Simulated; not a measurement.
# WN2 (singlet): one geometry, many settings at a displaced geometry (v1)

What do other methods and options give for WN2 (singlet) at this geometry, and how long do they take?

Program: an electronic-structure code, Gaussian basis. Level of theory: the settings change from run to run. These are calculated values, not measurements.

10 further runs of the same task are left out: 3 that didn't finish, 7 set aside as unsound or not needed. Runs told in other sessions of the task aren't counted.

### 1 The system

The geometry is a PBE0/def2-TZVP stationary point (not a proven minimum) with its atoms shifted at random (size 0.040 Å). No spin-orbit coupling is included. Elements past krypton take def2 core potentials.

3 atoms, charge 0, spin multiplicity 1.

Atoms are counted from 1 here; the program's logs count them from 0.

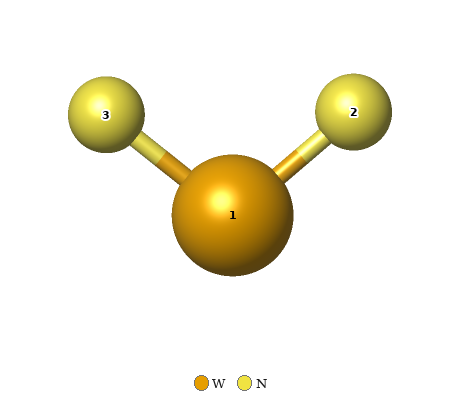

The structure; tungsten amber, nitrogen yellow; atoms are numbered from 1 in the order of the file.

As a file:

```mol
N2W
  3D, bonds by distance, orders not assigned

  3  2  0  0  0  0  0  0  0  0999 V2000
   -0.0031   -0.1421   -0.0031 W   0  0
   -0.0039    0.9403   -1.2813 N   0  0
    0.0441    0.9244    1.3217 N   0  0
  1  2  8  0
  1  3  8  0
M  END
```

### 2 HF/def2-SVP

in.yaml reads:

```yaml
crystal:
  periodic: [false, false, false]
  atoms:
    - {symbol: W, position_ang: [-0.003061, -0.142067, -0.003080]}
    - {symbol: N, position_ang: [-0.003894, 0.940269, -1.281280]}
    - {symbol: N, position_ang: [0.044070, 0.924379, 1.321705]}
basis:
  gaussian: {orbitals: def2-SVP}
magnetization: {spin_polarized: false}
hamiltonian: {xc: hf}
output: {orbitals: {seedname: orbitals}}
```

Run with:

```
$ dft run in.yaml --threads 1 --pin off --events-out ev --progress --plain --max-ram 2393MiB
```

What it wrote:

```text
Functional definition: HF
  name "HF"
  cite "Fock, Z. Phys. 61, 126 (1930) doi:10.1007/BF01340294"
  parent pbe
  exchange = exact_x
  correlation = 0
597 factors; integrals over basis functions are off by at most 9.7e-4 eV
mean field evaluation 1: about -4742.9447 eV, gradient 8.7e1 eV
mean field evaluation 2: about -4742.9569 eV, gradient 8.7e1 eV
mean field evaluation 4: about -4760.1783 eV, gradient 1.3e1 eV
mean field evaluation 8: about -4760.9040 eV, gradient 5.5e-1 eV
mean field evaluation 16: about -4759.2427 eV, gradient 9.2e0 eV
mean field evaluation 32: about -4758.7296 eV, gradient 4.2e0 eV
mean field evaluation 64: about -4760.7443 eV, gradient 3.8e0 eV
mean field evaluation 96: about -4756.0402 eV, gradient 1.5e0 eV
mean field evaluation 128: about -4745.8971 eV, gradient 2.0e1 eV
mean field evaluation 160: about -4750.9254 eV, gradient 7.9e0 eV
mean field evaluation 192: about -4760.7280 eV, gradient 3.7e0 eV
mean field -4760.90793143 eV, -174.9601394207 hartree, gradient 1.3e-5 eV, S^2 0.000000; 3 other end points of the search recorded, 0 dependent functions left out
reference -4760.90793143 eV, -174.9601394207 hartree; 14, 14 occupied and 46, 46 virtual orbitals, 597 factors
Total energy: -4760.90793143 eV, -174.9601394207 hartree
```

It took 0.87 s on 1 thread of Intel Xeon 6975P-C, shared host.

### 3 HF/def2-SVPD

Changes to in.yaml since step 2:

```diff
@@ -7,5 +7,6 @@
 basis:
-  gaussian: {orbitals: def2-SVP}
+  gaussian: {orbitals: def2-SVPD, fitting: {mean_field: def2-universal-jkfit}}
 magnetization: {spin_polarized: false}
 hamiltonian: {xc: hf}
+scf: {lower_state_search: full}
 output: {orbitals: {seedname: orbitals}}
```

Launched as before.

What it wrote, cut to the lines that bear on the results:

```text
Functional definition: HF
  name "HF"
  cite "Fock, Z. Phys. 61, 126 (1930) doi:10.1007/BF01340294"
  parent pbe
[...]
381 factors; integrals over basis functions are off by at most 1.3e-1 eV
[...]
mean field -4761.16359607 eV, -174.9695349231 hartree, gradient 2.3e-5 eV, S^2 0.000000; 5 other end points of the search recorded, 0 dependent functions left out
reference -4761.16359607 eV, -174.9695349231 hartree; 14, 14 occupied and 61, 61 virtual orbitals, 381 factors
Total energy: -4761.16359607 eV, -174.9695349231 hartree
```

Wall time 1.6 s (1 thread of Intel Xeon 6975P-C, shared host).

### 4 CCSD(T)/def2-SVP

in.yaml reads:

```yaml
crystal:
  periodic: [false, false, false]
  atoms:
    - {symbol: W, position_ang: [-0.003061, -0.142067, -0.003080]}
    - {symbol: N, position_ang: [-0.003894, 0.940269, -1.281280]}
    - {symbol: N, position_ang: [0.044070, 0.924379, 1.321705]}
basis:
  gaussian: {orbitals: def2-SVP}
magnetization: {spin_polarized: false}
hamiltonian: {xc: {name: r2SCAN}}
correlation: {method: ccsd_t, electrons: outside_noble_gas}
accuracy: high
```

Launched as before.

What it wrote, cut to the lines that bear on the results:

```text
Functional definition: r2SCAN
  name "r2SCAN"
  cite "Furness, Kaplan, Ning, Perdew & Sun, J. Phys. Chem. Lett. 11, 8208 (2020) doi:10.1021/acs.jpclett.0c02405"
  cite "Furness, Kaplan, Ning, Perdew & Sun, J. Phys. Chem. Lett. 11, 9248 (2020) doi:10.1021/acs.jpclett.0c03077"
  parent r2scan
[...]
1318 factors; integrals over basis functions are off by at most 3.5e-9 eV
[...]
mean field -4798.09327808 eV, -176.3266757052 hartree, gradient 2.8e-8 eV, S^2 0.000000; 4 other end points of the search recorded, 0 dependent functions left out; unrestricted orbitals would lower it
unrestricted determinant -4763.76494748 eV, -175.0651328241 hartree, S^2 2.1453
6 core orbitals not correlated: weight in the atoms' cores, before any rotation towards them, 0.984 or more for the frozen orbitals, at most 0.011 for the correlated occupied ones
reference -4759.55356565 eV, -174.9103673964 hartree; 8, 8 occupied and 46, 46 virtual orbitals, 1318 factors
second order -20.15366244 eV of doubles, -0.79506321 eV of singles
cycle   1  -12.33154293 eV  change     8.5e0 eV  update   5.4e-1
[...]
cycle  37  -16.16558455 eV  change  -2.2e-10 eV  update  3.0e-10
perturbative correction -1.70979199 eV, -0.0628336968 hartree
WARN: the results are in doubt because among natural orbitals full CI differs from the method by +0.123 eV
Total energy: -4777.42894219 eV, -175.5672753680 hartree
In doubt: among natural orbitals full CI differs from the method by +0.123 eV
```

Run time: 13 s. Hardware: 1 thread of Intel Xeon 6975P-C, shared host; peak memory 0.25 GiB.

From the report: correlation -17.8754 eV; T1 0.075; largest double amplitude 0.23. The orbitals are Kohn-Sham ones, so correlation energy and T1 don't compare with those on Hartree-Fock orbitals. The program marks this result as in doubt; its last lines say why.

### 5 All runs side by side

 † marks a result that the program doubts.

```tsv
level	correlated	functions	energy (eV)	time
HF/def2-SVP		60	-4760.9079	0.87 s
HF/def2-SVPD		75	-4761.1636	1.6 s
CCSD(T)/def2-SVP (on r2SCAN orbitals) †	outside noble gas	60	-4777.4289	13 s
```

### 6 Outcome

| quantity | value |
| --- | --- |
| runs | 3 |
| quickest | HF/def2-SVP, 0.87 s |
| slowest | CCSD(T)/def2-SVP (on r2SCAN orbitals) †, 13 s |

**Reading.** Total energies in different bases, with other cores or another treatment of relativity can't be set against each other. CCSD(T)/def2-SVP (on r2SCAN orbitals) † took 15 times as long as HF/def2-SVP; the jobs differ in more than the method.
